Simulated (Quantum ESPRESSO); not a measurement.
# TiB2 (P6/mmm): functionals and potentials for phonons

Wanted: the same phonon run on TiB2 (P6/mmm) at several levels.

Main program and level: Quantum ESPRESSO 7.5; DFT LDA, scalar-relativistic, plane waves, PseudoDojo norm-conserving pseudopotentials.

## (1) The starting structure

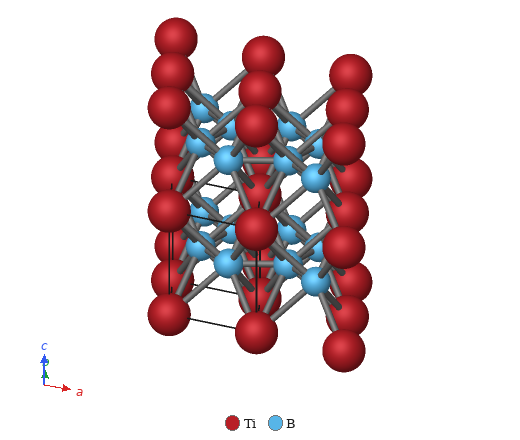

Start, viewed from a free direction; titanium red, boron blue. 2×2×2 cells are drawn. Some periodic images of atoms are drawn too.

## (2) A probe with smearing

Before anything dear is run, a loose run with smearing shows whether this is a metal and how far the cell is from rest.

Contents of probe.in:

```
 &control
    calculation='scf',
    prefix='x',
    outdir='./tmp',
    pseudo_dir='./pseudo',
    tprnfor=.true.,
    tstress=.true.,
    verbosity='high',
 /
 &system
    ibrav=0,
    nat=3,
    ntyp=2,
    ecutwfc=84.0,
    occupations='smearing',
    smearing='gaussian',
    degauss=0.01,
 /
 &electrons
    conv_thr=1.0d-07,
    mixing_beta=0.7,
    electron_maxstep=100,
 /
ATOMIC_SPECIES
 Ti     47.8670  Ti.upf
 B      10.8100  B.upf
CELL_PARAMETERS angstrom
     3.029200000    0.000000000    0.000000000
    -1.514600000    2.623364150    0.000000000
     0.000000000    0.000000000    3.228400000
ATOMIC_POSITIONS crystal
 Ti     0.000000000   0.000000000   0.000000000
 B      0.333333330   0.666666670   0.500000000
 B      0.666666670   0.333333330   0.500000000
K_POINTS automatic
 6 6 6 0 0 0
```

On the command line:

```console
OMP_NUM_THREADS=1 mpirun -n 8 pw.x -nk 8 -in probe.in > probe.out
```

What it wrote:

```text
[banners, grids, parts of the stress and lines that vanish by symmetry left out]
Program PWSCF v.7.5
     Message from routine setup:
     using ibrav=0 with symmetry is DISCOURAGED, use correct ibrav instead
[...]
kinetic-energy cutoff     =      84.0000  Ry
     charge density cutoff     =     336.0000  Ry
     scf convergence threshold =      1.0E-07
[...]
Exchange-correlation= SLA  PW   NOGX NOGC
                           (   1   4   0   0   0   0   0)
[...]
24 Sym. Ops., with inversion, found
[...]
(     0          1          0      )
                  (     0          0          1      )
[...]
(  0.0000000  1.0000000  0.0000000 )
                  (  0.0000000  0.0000000  1.0000000 )
[...]
(     0         -1          0      )
                  (     0          0          1      )
[...]
(    -1          0          0      )
                  (     0          0          1      )
[...]
( -0.8660254 -0.5000000  0.0000000 )
                  (  0.0000000  0.0000000  1.0000000 )
[...]
number of k points=    28  Gaussian smearing, width (Ry)=  0.0100
[...]
End of self-consistent calculation
[...]
the Fermi energy is    14.6429 ev
!    total energy              =    -130.77110484 Ry
[...]
convergence has been achieved in   9 iterations
[...]
atom    1 type  1   force =     0.00000000    0.00000000   -0.00000000
     atom    2 type  2   force =    -0.00000000   -0.00000000   -0.00000000
     atom    3 type  2   force =    -0.00000000   -0.00000000    0.00000000
[...]
Total force =     0.000000     Total SCF correction =     0.000000
[...]
total   stress  (Ry/bohr**3)                   (kbar)     P=     -108.01
[...]
XML data file, charge density, pseudopotentials, collected wavefunctions

   JOB DONE.
```

The job ended after 2.4 s (8 MPI ranks of Arm Neoverse V2, shared host; 18 s of CPU time).

Numbers from this step:

- volume per atom: 8.552 Å³
- pressure: -10.80 GPa
- gap on the k-mesh: 0 eV

No gap opens on this mesh, so smearing is kept; the start stands at -11 GPa.

## (3) Relaxing the cell and atoms

The relaxation runs at a cutoff a fifth above that of the response, since stress converges more slowly with the basis than frequencies do. Forces and stress are brought to rest with tight thresholds.

Contents of relax.in:

```
 &control
    calculation='vc-relax',
    prefix='x',
    outdir='./tmp',
    pseudo_dir='./pseudo',
    tprnfor=.true.,
    tstress=.true.,
    forc_conv_thr=2.0d-05,
    etot_conv_thr=1.0d-07,
    nstep=40,
 /
 &system
    ibrav=0,
    nat=3,
    ntyp=2,
    ecutwfc=101,
    occupations='smearing',
    smearing='mv',
    degauss=0.02,
 /
 &electrons
    conv_thr=1.0d-11,
    mixing_beta=0.7,
    electron_maxstep=100,
 /
 &ions
 /
 &cell
    press_conv_thr=0.2,
 /
ATOMIC_SPECIES
 Ti     47.8670  Ti.upf
 B      10.8100  B.upf
CELL_PARAMETERS angstrom
     3.029200000    0.000000000    0.000000000
    -1.514600000    2.623364150    0.000000000
     0.000000000    0.000000000    3.228400000
ATOMIC_POSITIONS crystal
 Ti     0.000000000   0.000000000   0.000000000
 B      0.333333330   0.666666670   0.500000000
 B      0.666666670   0.333333330   0.500000000
K_POINTS automatic
 15 15 12 0 0 0
```

On the command line:

```console
OMP_NUM_THREADS=1 mpirun -n 8 pw.x -nk 8 -in relax.in > relax.out
```

What it wrote:

```text
[banners, grids, parts of the stress and lines that vanish by symmetry left out]
[banner, memory and clock lines left out]
Program PWSCF v.7.5

[...]
kinetic-energy cutoff     =     101.0000  Ry
     charge density cutoff     =     404.0000  Ry
     scf convergence threshold =      1.0E-11
[...]
energy convergence thresh.=      1.0E-07
     force convergence thresh. =      2.0E-05
     press convergence thresh. =      2.0E-01
     Exchange-correlation= SLA  PW   NOGX NOGC
                           (   1   4   0   0   0   0   0)
[...]
24 Sym. Ops., with inversion, found
[...]
number of k points=   189  Marzari-Vanderbilt smearing, width (Ry)=  0.0200
[...]
End of self-consistent calculation
[...]
the Fermi energy is    14.8984 ev
!    total energy              =    -130.77410484 Ry
[...]
convergence has been achieved in  13 iterations
[...]
atom    1 type  1   force =    -0.00000000    0.00000000    0.00000000
     atom    2 type  2   force =     0.00000000    0.00000000    0.00000000
     atom    3 type  2   force =    -0.00000000   -0.00000000   -0.00000000
     Total force =     0.000000     Total SCF correction =     0.000000
[...]
total   stress  (Ry/bohr**3)                   (kbar)     P=     -111.58
[...]
number of bfgs steps    =   0
[...]
CELL_PARAMETERS (angstrom)
[...]
ATOMIC_POSITIONS (crystal)
Ti              -0.0000000000        0.0000000000        0.0000000000
B                0.3333333300        0.6666666700        0.5000000000
B                0.6666666700        0.3333333300        0.5000000000
[...]
New effective cutoffs (rho, wfc):  420.94  105.30
[...]
End of self-consistent calculation
[...]
the Fermi energy is    15.8498 ev
!    total energy              =    -130.77675554 Ry
[...]
convergence has been achieved in   8 iterations
[...]
atom    1 type  1   force =    -0.00000000   -0.00000000    0.00000000
     atom    2 type  2   force =     0.00000000    0.00000000    0.00000000
     atom    3 type  2   force =    -0.00000000    0.00000000    0.00000000
     Total force =     0.000000     Total SCF correction =     0.000000
[...]
total   stress  (Ry/bohr**3)                   (kbar)     P=       39.60
[...]
number of bfgs steps    =   1
[...]
CELL_PARAMETERS (angstrom)
[...]
ATOMIC_POSITIONS (crystal)
Ti              -0.0000000000        0.0000000000        0.0000000000
[...]
New effective cutoffs (rho, wfc):  419.52  104.99
[...]
End of self-consistent calculation
[...]
the Fermi energy is    15.6153 ev
!    total energy              =    -130.77712467 Ry
[...]
convergence has been achieved in   9 iterations
[...]
atom    1 type  1   force =     0.00000000    0.00000000    0.00000000
     atom    2 type  2   force =    -0.00000000   -0.00000000   -0.00000000
     atom    3 type  2   force =    -0.00000000    0.00000000    0.00000000
     Total force =     0.000000     Total SCF correction =     0.000000
[...]
total   stress  (Ry/bohr**3)                   (kbar)     P=       -1.96
[...]
number of bfgs steps    =   2
[...]
CELL_PARAMETERS (angstrom)
[...]
ATOMIC_POSITIONS (crystal)
[...]
New effective cutoffs (rho, wfc):  420.57  105.27
[...]
End of self-consistent calculation
[...]
the Fermi energy is    15.6274 ev
!    total energy              =    -130.77713195 Ry
[...]
convergence has been achieved in   8 iterations
[...]
atom    1 type  1   force =     0.00000000   -0.00000000   -0.00000000
     atom    2 type  2   force =    -0.00000000   -0.00000000   -0.00000000
     atom    3 type  2   force =     0.00000000    0.00000000    0.00000000
     Total force =     0.000000     Total SCF correction =     0.000000
[...]
total   stress  (Ry/bohr**3)                   (kbar)     P=       -0.40
[...]
number of bfgs steps    =   3
[...]
CELL_PARAMETERS (angstrom)
[...]
ATOMIC_POSITIONS (crystal)
[...]
New effective cutoffs (rho, wfc):  420.85  105.35
[...]
End of self-consistent calculation
[...]
the Fermi energy is    15.6306 ev
!    total energy              =    -130.77713230 Ry
[...]
convergence has been achieved in   7 iterations
[...]
atom    1 type  1   force =     0.00000000    0.00000000    0.00000000
     atom    2 type  2   force =    -0.00000000    0.00000000   -0.00000000
     atom    3 type  2   force =     0.00000000   -0.00000000    0.00000000
     Total force =     0.000000     Total SCF correction =     0.000000
[...]
total   stress  (Ry/bohr**3)                   (kbar)     P=        0.00
[...]
number of bfgs steps    =   4
[...]
small trust_radius: resetting bfgs history
[...]
CELL_PARAMETERS (angstrom)
[...]
ATOMIC_POSITIONS (crystal)
[...]
New effective cutoffs (rho, wfc):  420.85  105.35
[...]
End of self-consistent calculation
[...]
the Fermi energy is    15.6306 ev
!    total energy              =    -130.77713230 Ry
[...]
convergence has been achieved in   3 iterations
[...]
atom    1 type  1   force =    -0.00000000   -0.00000000    0.00000000
     atom    2 type  2   force =     0.00000000    0.00000000    0.00000000
     atom    3 type  2   force =    -0.00000000   -0.00000000    0.00000000
     Total force =     0.000000     Total SCF correction =     0.000000
[...]
total   stress  (Ry/bohr**3)                   (kbar)     P=       -0.00
[...]
bfgs converged in   6 scf cycles and   5 bfgs steps
[...]
End of BFGS Geometry Optimization
     Final enthalpy           =    -130.7771322950 Ry
     File ./tmp/x.bfgs deleted, as requested
[...]
CELL_PARAMETERS (angstrom)
[...]
ATOMIC_POSITIONS (crystal)
[...]
B                0.3333333300        0.6666666700        0.5000000000
B                0.6666666700        0.3333333300        0.5000000000
[...]
Final scf calculation at the relaxed structure.
[...]
kinetic-energy cutoff     =     101.0000  Ry
     charge density cutoff     =     404.0000  Ry
     scf convergence threshold =      1.0E-13
[...]
press convergence thresh. =      2.0E-01
     Exchange-correlation= SLA  PW   NOGX NOGC
                           (   1   4   0   0   0   0   0)
[...]
24 Sym. Ops., with inversion, found
[...]
number of k points=   189  Marzari-Vanderbilt smearing, width (Ry)=  0.0200
[...]
End of self-consistent calculation
[...]
the Fermi energy is    15.6306 ev
!    total energy              =    -130.77712853 Ry
[...]
convergence has been achieved in  15 iterations
[...]
atom    1 type  1   force =     0.00000000    0.00000000   -0.00000000
     atom    2 type  2   force =    -0.00000000   -0.00000000    0.00000000
     atom    3 type  2   force =     0.00000000    0.00000000   -0.00000000
     Total force =     0.000000     Total SCF correction =     0.000000
[...]
total   stress  (Ry/bohr**3)                   (kbar)     P=       -0.00
[...]
XML data file, charge density, pseudopotentials, collected wavefunctions
```

Run time: 78 s. Hardware: 8 MPI ranks; 10 min of CPU time.

The steps of the relaxation:

```tsv
step	energy less that of the first step (eV)	largest force (eV/Å)	pressure (GPa)	volume (Å³)
1	0.0000	0.0000	-11.16	25.66
2	-0.0361	0.0000	3.96	24.22
3	-0.0411	0.0000	-0.20	24.56
4	-0.0412	0.0000	-0.04	24.54
5	-0.0412	0.0000	0.00	24.54
6	-0.0412	0.0000	0.00	24.54
7	-0.0411	0.0000	0.00	24.54
```

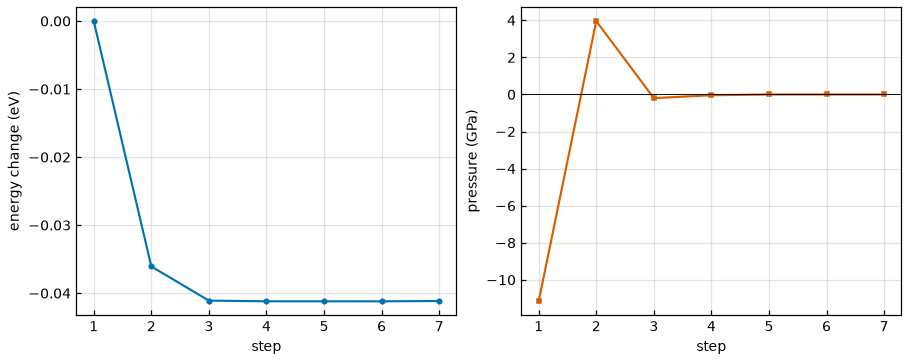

Energy and pressure along the relaxation.

```tsv
conventional cell, symmetrised	before	after	change
a (Å)	3.029	2.994	-1.2 %
b (Å)	3.029	2.994	-1.2 %
c (Å)	3.228	3.161	-2.1 %
volume (Å³/atom)	8.55	8.18	-4.4 %
```

The relaxed structure:

```
CELL_PARAMETERS angstrom
2.99397 0.00000 0.00000
-1.49699 2.59286 0.00000
0.00000 0.00000 3.16076
ATOMIC_POSITIONS crystal
Ti 0.00000 0.00000 0.00000
B 0.33333 0.66667 0.50000
B 0.66667 0.33333 0.50000
```

The last row of the table of steps is pw.x's closing run on a basis chosen anew for the final cell, so its energy can jump.

This step gave:

```yaml
volume_per_atom: 8.179 Å³
pressure: 0 GPa
```

The volume changes by -4.4 % from the cell with which this run began.

## (4) Self-consistent run for the response

The response is built on this ground state, so it is converged far tighter than an energy would need. Smearing stays on, as the first look found no gap above 0.3 eV.

Contents of scf.in:

```
 &control
    calculation='scf',
    prefix='x',
    outdir='./tmp',
    pseudo_dir='./pseudo',
    tprnfor=.true.,
    tstress=.true.,
 /
 &system
    ibrav=0,
    nat=3,
    ntyp=2,
    ecutwfc=84.0,
    occupations='smearing',
    smearing='mv',
    degauss=0.02,
 /
 &electrons
    conv_thr=1.0d-12,
    mixing_beta=0.7,
    electron_maxstep=100,
 /
ATOMIC_SPECIES
 Ti     47.8670  Ti.upf
 B      10.8100  B.upf
CELL_PARAMETERS angstrom
     2.993974625    0.000000000    0.000000000
    -1.496987312    2.592858084    0.000000000
     0.000000000    0.000000000    3.160757846
ATOMIC_POSITIONS crystal
 Ti     0.000000000   0.000000000   0.000000000
 B      0.333333333   0.666666667   0.500000000
 B      0.666666667   0.333333333   0.500000000
K_POINTS automatic
 15 15 12 0 0 0
```

On the command line:

```console
OMP_NUM_THREADS=1 mpirun -n 8 pw.x -nk 8 -in scf.in > scf.out
```

What it wrote:

```text
[banners, grids, parts of the stress and lines that vanish by symmetry left out]
[banner, memory and clock lines left out]
Program PWSCF v.7.5

[...]
kinetic-energy cutoff     =      84.0000  Ry
     charge density cutoff     =     336.0000  Ry
     scf convergence threshold =      1.0E-12
[...]
Exchange-correlation= SLA  PW   NOGX NOGC
                           (   1   4   0   0   0   0   0)
[...]
24 Sym. Ops., with inversion, found
[...]
number of k points=   189  Marzari-Vanderbilt smearing, width (Ry)=  0.0200
[...]
End of self-consistent calculation
[...]
the Fermi energy is    15.6306 ev
!    total energy              =    -130.77709853 Ry
[...]
convergence has been achieved in  16 iterations
[...]
atom    1 type  1   force =     0.00000000    0.00000000   -0.00000000
     atom    2 type  2   force =     0.00000000   -0.00000000    0.00000000
     atom    3 type  2   force =     0.00000000    0.00000000    0.00000000
     Total force =     0.000000     Total SCF correction =     0.000000
[...]
total   stress  (Ry/bohr**3)                   (kbar)     P=       -0.13
[...]
XML data file, charge density, pseudopotentials, collected wavefunctions
```

Wall time 14 s (8 MPI ranks).

This step gave:

* pressure: -0.01233 GPa

The cell stands at -0.012 GPa, close enough for phonons.

(Continued in part 2 of 4.)

[Host names and launcher messages were left out of these logs when they were recorded.]

[Logs are printed without paths, hosts, clocks, repeated set-up lines and the standing remarks that a program may print on its own settings, such as how far it seeks lower states.]

[Hosts, paths, dates, database ids (printed as entryN), source tags and the programs' standing remarks are cut or masked in the printed files.]
